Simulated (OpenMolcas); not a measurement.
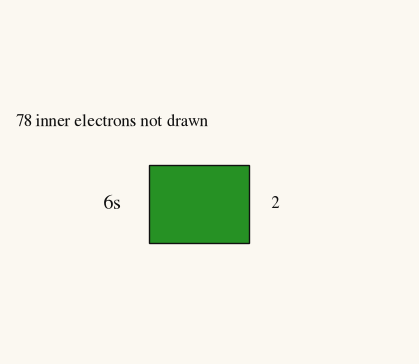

The outer shells of the leading configuration of the lowest level: a box for each of the 2l + 1 orbitals, shaded by the share of the shell that is filled, with the electron count at the right.

**Multiconfigurational calculation: Pb²⁺ (part 1 of 2)**

System: Pb²⁺.
Method: state-averaged RASSCF, active space 2 electrons in the shells 6s 6p 6d; RAS3 6d with at most 2 electrons, basis ANO-R2, X2C scalar Hamiltonian, spin-orbit coupling by RASSI with atomic mean-field integrals (OpenMolcas).

### Key numbers

```tsv
quantity	value
outcome	converged
lowest level	6s² ¹S₀
first excited level	6s 6p ³P°₀, 54,770 cm⁻¹ (measured: 60,397)
energy of the lowest spin-free term	−20879.43811 hartree
energy of the lowest spin-orbit level	−20879.43825 hartree
largest spread among components of a term	0.0 cm⁻¹
hardware	1 CPU thread, shared host
wall time	16 s
```

### Remarks

Without dynamic correlation the gaps between configurations can be off by an electronvolt or more. Limits: extra active shells serve correlation only, their own levels not computed; spin-orbit splittings of 6p ions too small; only configurations of the active space are included.

### Input file
```
&GATEWAY
Coord
1

Pb 0.0 0.0 0.0
Basis=ANO-R2
Group=XYZ
NoMove
AngMom=0.0 0.0 0.0
AMFI
&SEWARD
&RASSCF
FileOrb=start.orb
Symmetry=1
Spin=3
nActEl=2 0 0
Inactive=20 19
Ras2=1 3
CIRoot=3 3 1
SDav=3
CIMx=300
Iter=120 100
PrWF=0.3
OrbListing=Nothing
MaxOrb=0
Atom
>>> COPY $Project.JobIph JOBPRE
&RASSCF
FileOrb=start.orb
Symmetry=1
Spin=3
nActEl=2 0 2
Inactive=20 19
Ras2=1 3
Ras3=5 0
CIRoot=3 3 1
SDav=18
CIMx=300
Iter=120 100
PrWF=0.3
OrbListing=Nothing
MaxOrb=0
Thrs=2.0e-7 1.0e-1 5.0e-4
Atom
>>> COPY $Project.JobIph JOB001
&RASSCF
FileOrb=start.orb
Symmetry=1
Spin=1
nActEl=2 0 2
Inactive=20 19
Ras2=1 3
Ras3=5 0
CIRoot=7 7 1
SDav=27
CIMx=300
Iter=120 100
PrWF=0.3
OrbListing=Nothing
MaxOrb=0
Thrs=2.0e-7 1.0e-1 5.0e-4
Atom
>>> COPY $Project.JobIph JOB002
&RASSCF
FileOrb=start.orb
Symmetry=2
Spin=3
nActEl=2 0 2
Inactive=20 19
Ras2=1 3
Ras3=5 0
CIRoot=3 3 1
SDav=18
CIMx=300
Iter=120 100
PrWF=0.3
OrbListing=Nothing
MaxOrb=0
Thrs=2.0e-7 1.0e-1 5.0e-4
Atom
>>> COPY $Project.JobIph JOB003
&RASSCF
FileOrb=start.orb
Symmetry=2
Spin=1
nActEl=2 0 2
Inactive=20 19
Ras2=1 3
Ras3=5 0
CIRoot=3 3 1
SDav=18
CIMx=300
Iter=120 100
PrWF=0.3
OrbListing=Nothing
MaxOrb=0
Thrs=2.0e-7 1.0e-1 5.0e-4
Atom
>>> COPY $Project.JobIph JOB004
&RASSI
NrOfJobIphs=4 3 7 3 3
1 2 3
1 2 3 4 5 6 7
1 2 3
1 2 3
IphNames
JOB001
JOB002
JOB003
JOB004
EJob
SpinOrbit
DIPRint=1.0
SOCoupling=1000.0
Subsets=2
MEES
Property=10
'ANGMOM' 1 'ANGMOM' 2 'ANGMOM' 3 'MLTPL  1' 1 'MLTPL  1' 2 'MLTPL  1' 3
'AMFI' 1 'AMFI' 2 'AMFI' 3 'MLTPL  2' 6
SOProperty=3
'ANGMOM' 1 'ANGMOM' 2 'ANGMOM' 3
```

The file start.orb holds starting orbitals from an earlier step. A driver script formed the levels outside the program, from RASSI's spin-orbit matrix and the active-space energies, averaged over the components of each term or state.

### The program's output (extracts)
```
--- SEWARD ---
Basis set label: PB.ANO-R...8S7P5D3F1G.

      Electronic valence basis set:
      ------------------
      Associated Effective Charge  82.000000 au
      Associated Actual Charge     82.000000 au
      Nuclear Model: Finite nucleus - Gaussian distribution
        Gaussian exponent, Xi/bohr**(-2):  1.37688E+08

      Shell  nPrim  nBasis  Cartesian Spherical Contaminant
         s      25       8        X
         p      22       7        X
         d      15       5                 X
         f       9       3                 X
         g       5       1                 X
                  Relativistic X2C integrals
                  Atomic mean-field integrals
--- RASSCF ---
Wave function specifications:
      -----------------------------

      Number of closed shell electrons          78
      Number of electrons in active shells       2
      Max number of holes in RAS1 space          0
      Max nr of electrons in RAS3 space          2
      Number of inactive orbitals               39
      Number of active orbitals                  9
      Number of secondary orbitals              36
      Spin quantum number                      1.0
      State symmetry                             1
Orbital specifications:
      -----------------------

      Symmetry species                           1   2
                                                ag  au
      Frozen orbitals                            0   0
      Inactive orbitals                         20  19
      Active orbitals                            6   3
      RAS1 orbitals                              0   0
      RAS2 orbitals                              1   3
      RAS3 orbitals                              5   0
      Secondary orbitals                        16  20
      Deleted orbitals                           0   0
      Number of basis functions                 42  42
      Number of CSFs                            18
      Number of root(s) required                 3
      Iter CI   SX   CI       RASSCF       Energy    max ROT     max BLB   max BLB  Level Ln srch  Step   QN
          iter iter root      energy       change     param      element    value   shift minimum  type update
 Nr of preliminary CI iterations:   1
 ###############################################################################
 ###############################################################################
 ###                                                                         ###
 ###                                                                         ###
 ###    WARNING: Problems in orbital optimization.                           ###
 ###                                                                         ###
 ###                                                                         ###
 ###############################################################################
 ###############################################################################
  Warning: In symmetry  1, orbital p=  21 has diagonal density matrix element D(p,p) close to zero. D(p,p)=  1.896723E-22
      Total energies have been shifted. Add               -20000.00 au
        ...
 ###############################################################################
 ###############################################################################
  Warning: In symmetry  1, orbital p=  21 has diagonal density matrix element D(p,p) close to zero. D(p,p)=  6.659048E-21
        4   1    3    0  -878.73432391   -6.18E-11   7.28E-06   16  32 2 -2.90E-06   0.50   0.00    SX    NO
      Convergence after  4 iterations
        5   1    3    0  -878.73432391    1.09E-11   7.28E-06   16  32 2  1.36E-06   0.50   0.00    SX    NO
      Natural orbitals and occupation numbers for root  1
      sym 1:   0.000000   0.003347   0.003347   0.000837  -0.000000   0.000837
      sym 2:  -0.000000   0.995816   0.995816
      Natural orbitals and occupation numbers for root  2
      sym 1:   0.000000   0.000837  -0.000000   0.003347   0.003347   0.000837
      sym 2:   0.995816   0.000000   0.995816
      Natural orbitals and occupation numbers for root  3
      sym 1:  -0.000000  -0.000000   0.000837   0.000837   0.003347   0.003347
      sym 2:   0.995816   0.995816   0.000000
::    RASSCF root number  1 Total energy: -20878.73432391
::    RASSCF root number  2 Total energy: -20878.73432391
::    RASSCF root number  3 Total energy: -20878.73432391
--- RASSCF ---
Wave function specifications:
      -----------------------------

      Number of closed shell electrons          78
      Number of electrons in active shells       2
      Max number of holes in RAS1 space          0
      Max nr of electrons in RAS3 space          2
      Number of inactive orbitals               39
      Number of active orbitals                  9
      Number of secondary orbitals              36
      Spin quantum number                      0.0
      State symmetry                             1
Orbital specifications:
      -----------------------

      Symmetry species                           1   2
                                                ag  au
      Frozen orbitals                            0   0
      Inactive orbitals                         20  19
      Active orbitals                            6   3
      RAS1 orbitals                              0   0
      RAS2 orbitals                              1   3
      RAS3 orbitals                              5   0
      Secondary orbitals                        16  20
      Deleted orbitals                           0   0
      Number of basis functions                 42  42
      Number of CSFs                            27
      Number of root(s) required                 7
      Iter CI   SX   CI       RASSCF       Energy    max ROT     max BLB   max BLB  Level Ln srch  Step   QN
          iter iter root      energy       change     param      element    value   shift minimum  type update
 Nr of preliminary CI iterations:   1
      Total energies have been shifted. Add               -20000.00 au
        1   1    8    0  -878.83565932    0.00E+00  -1.39E-01*  21  27 1  2.00E-02*  0.14   0.00    SX    NO
        2   1    7    0  -878.85124215   -1.56E-02* -2.97E-02   21  28 1 -8.85E-03*  0.07   0.00    SX    NO
        3   1    7    0  -878.85215192   -9.10E-04*  1.49E-02   21  27 1  4.82E-03*  0.07   0.00    SX    NO
        4   1    7    0  -878.85222772   -7.58E-05*  7.42E-03   21  27 1 -2.43E-03*  0.07   0.00    SX    NO
        5   1    7    0  -878.85224178   -1.41E-05*  2.40E-03   21  27 1  1.22E-03*  0.07   0.66    QN   YES
        6   1    6    0  -878.85224700   -5.22E-06*  1.08E-04   21  27 1  3.77E-05   0.07   1.01    QN   YES
        7   1    5    0  -878.85224701   -1.10E-08   3.53E-05   20  29 1  2.63E-05   0.07   0.86    QN   YES
      Convergence after  7 iterations
        8   1    5    0  -878.85224702   -1.81E-09   3.53E-05   20  29 1 -3.49E-06   0.07   0.86    QN   YES
      Natural orbitals and occupation numbers for root  1
      sym 1:   1.952632   0.000056   0.000056   0.000056   0.000056   0.000056
      sym 2:   0.015696   0.015696   0.015696
      Natural orbitals and occupation numbers for root  2
      sym 1:   0.512766   0.000132   0.000005   0.000038   0.503945   0.000087
      sym 2:   0.020292   0.383056   0.579678
      Natural orbitals and occupation numbers for root  3
      sym 1:   0.512582   0.000131   0.000089   0.000004   0.000035   0.504133
      sym 2:   0.576210   0.018472   0.388345
::    RASSCF root number  1 Total energy: -20879.43811417
::    RASSCF root number  2 Total energy: -20878.78085378
::    RASSCF root number  3 Total energy: -20878.78085378
::    RASSCF root number  4 Total energy: -20878.78085378
::    RASSCF root number  5 Total energy: -20878.78085378
::    RASSCF root number  6 Total energy: -20878.78085378
::    RASSCF root number  7 Total energy: -20878.62334604
--- RASSCF ---
Wave function specifications:
      -----------------------------

      Number of closed shell electrons          78
      Number of electrons in active shells       2
      Max number of holes in RAS1 space          0
      Max nr of electrons in RAS3 space          2
      Number of inactive orbitals               39
      Number of active orbitals                  9
      Number of secondary orbitals              36
      Spin quantum number                      1.0
      State symmetry                             2
Orbital specifications:
      -----------------------

      Symmetry species                           1   2
                                                ag  au
      Frozen orbitals                            0   0
      Inactive orbitals                         20  19
      Active orbitals                            6   3
      RAS1 orbitals                              0   0
      RAS2 orbitals                              1   3
      RAS3 orbitals                              5   0
      Secondary orbitals                        16  20
      Deleted orbitals                           0   0
      Number of basis functions                 42  42
      Number of CSFs                            18
      Number of root(s) required                 3
      Iter CI   SX   CI       RASSCF       Energy    max ROT     max BLB   max BLB  Level Ln srch  Step   QN
          iter iter root      energy       change     param      element    value   shift minimum  type update
 Nr of preliminary CI iterations:   1
      Total energies have been shifted. Add               -20000.00 au
        1   1    2    0  -879.14262381    0.00E+00  -9.01E-08   16  39 2  4.75E-08   0.00   0.00    SX    NO
        2   1    1    0  -879.14262381   -4.37E-11   0.00E+00   16  39 2 -9.04E-09   0.00   0.00    SX    NO
        3   1    1    0  -879.14262381   -2.91E-11   0.00E+00   16  39 2 -9.04E-09   0.00   0.00    SX    NO
        4   1    1    0  -879.14262381    2.55E-11   0.00E+00   16  39 2 -9.04E-09   0.00   0.00    SX    NO
      Convergence after  4 iterations
        5   1    1    0  -879.14262381   -3.64E-12   0.00E+00   16  39 2 -9.04E-09   0.00   0.00    SX    NO
      Natural orbitals and occupation numbers for root  1
      sym 1:   0.997773   0.001114  -0.000000  -0.000000   0.000000   0.001114
      sym 2:   0.001114   0.001114   0.997773
      Natural orbitals and occupation numbers for root  2
      sym 1:   0.997773   0.001114   0.001114  -0.000000  -0.000000   0.000000
      sym 2:   0.997773   0.001114   0.001114
      Natural orbitals and occupation numbers for root  3
      sym 1:   0.997773   0.001114  -0.000000  -0.000000  -0.000000   0.001114
      sym 2:   0.001114   0.997773   0.001114
::    RASSCF root number  1 Total energy: -20879.14262381
::    RASSCF root number  2 Total energy: -20879.14262381
::    RASSCF root number  3 Total energy: -20879.14262381
--- RASSCF ---
Wave function specifications:
      -----------------------------

      Number of closed shell electrons          78
      Number of electrons in active shells       2
      Max number of holes in RAS1 space          0
      Max nr of electrons in RAS3 space          2
      Number of inactive orbitals               39
      Number of active orbitals                  9
      Number of secondary orbitals              36
      Spin quantum number                      0.0
      State symmetry                             2
Orbital specifications:
      -----------------------

      Symmetry species                           1   2
                                                ag  au
      Frozen orbitals                            0   0
      Inactive orbitals                         20  19
      Active orbitals                            6   3
      RAS1 orbitals                              0   0
      RAS2 orbitals                              1   3
      RAS3 orbitals                              5   0
      Secondary orbitals                        16  20
      Deleted orbitals                           0   0
      Number of basis functions                 42  42
      Number of CSFs                            18
      Number of root(s) required                 3
      Iter CI   SX   CI       RASSCF       Energy    max ROT     max BLB   max BLB  Level Ln srch  Step   QN
          iter iter root      energy       change     param      element    value   shift minimum  type update
 Nr of preliminary CI iterations:   1
      Total energies have been shifted. Add               -20000.00 au
        1   1    8    0  -879.00918682    0.00E+00  -9.54E-02   21  28 1 -2.35E-02*  0.00   0.00    SX    NO
        2   1    8    0  -879.01594029   -6.75E-03*  1.12E-02   21  28 1 -1.12E-02*  0.00   0.00    SX    NO
        3   1    8    0  -879.01618934   -2.49E-04*  3.43E-03   19  29 1  2.24E-03*  0.00   0.00    SX    NO
        4   1    7    0  -879.01620628   -1.69E-05*  7.63E-04   16  32 2  1.41E-03*  0.00   0.00    SX    NO
        5   1    7    0  -879.01620888   -2.60E-06*  2.74E-04   16  32 2 -9.30E-04*  0.00   0.63    QN   YES
        6   1    6    0  -879.01621035   -1.47E-06* -8.18E-05   21  28 1 -4.45E-05   0.00   1.02    QN   YES
        7   1    5    0  -879.01621035   -7.04E-09  -1.90E-05   21  28 1 -9.32E-06   0.00   1.18    QN   YES
      Convergence after  7 iterations
        8   1    5    0  -879.01621035   -2.26E-10  -1.90E-05   10  31 1  2.20E-07   0.00   1.18    QN   YES
      Natural orbitals and occupation numbers for root  1
      sym 1:   0.987562   0.006219   0.006219  -0.000000  -0.000000   0.000000
      sym 2:   0.987562   0.006219   0.006219
      Natural orbitals and occupation numbers for root  2
      sym 1:   0.987562  -0.000000   0.006219  -0.000000  -0.000000   0.006219
      sym 2:   0.006219   0.006219   0.987562
      Natural orbitals and occupation numbers for root  3
      sym 1:   0.987562   0.006219   0.000000   0.000000   0.000000   0.006219
      sym 2:   0.006219   0.987562   0.006219
::    RASSCF root number  1 Total energy: -20879.01621035
::    RASSCF root number  2 Total energy: -20879.01621035
::    RASSCF root number  3 Total energy: -20879.01621035
--- RASSI ---
SPIN-FREE ENERGIES:
  (Shifted by EMIN (a.u.) =     -20879.4381141679)

 SF State       Relative EMIN(au)   Rel lowest level(eV)    D:o, cm**(-1)      L_eff

     4             0.0000000000        0.0000000000              0.0000         0.0
    11             0.2954903572        8.0407022411          64852.6372         1.0
    12             0.2954903572        8.0407022411          64852.6372         1.0
    13             0.2954903572        8.0407022411          64852.6372         1.0
    14             0.4219038149       11.4805876651          92597.1842         1.0
    15             0.4219038149       11.4805876651          92597.1842         1.0
    16             0.4219038149       11.4805876651          92597.1842         1.0
     8             0.6572603888       17.8849663029         144251.9815         2.0
     9             0.6572603888       17.8849663029         144251.9815         2.0
     5             0.6572603888       17.8849663029         144251.9815         2.0
     6             0.6572603888       17.8849663029         144251.9815         2.0
     7             0.6572603888       17.8849663029         144251.9815         2.0
     1             0.7037902562       19.1511084982         154464.1070         1.0
     2             0.7037902562       19.1511084982         154464.1070         1.0
     3             0.7037902562       19.1511084982         154464.1070         1.0
    10             0.8147681240       22.1709701230         178820.9337         0.0
     Dipole printing threshold changed to   1.00000000E+00
```

(Continued in part 2.)
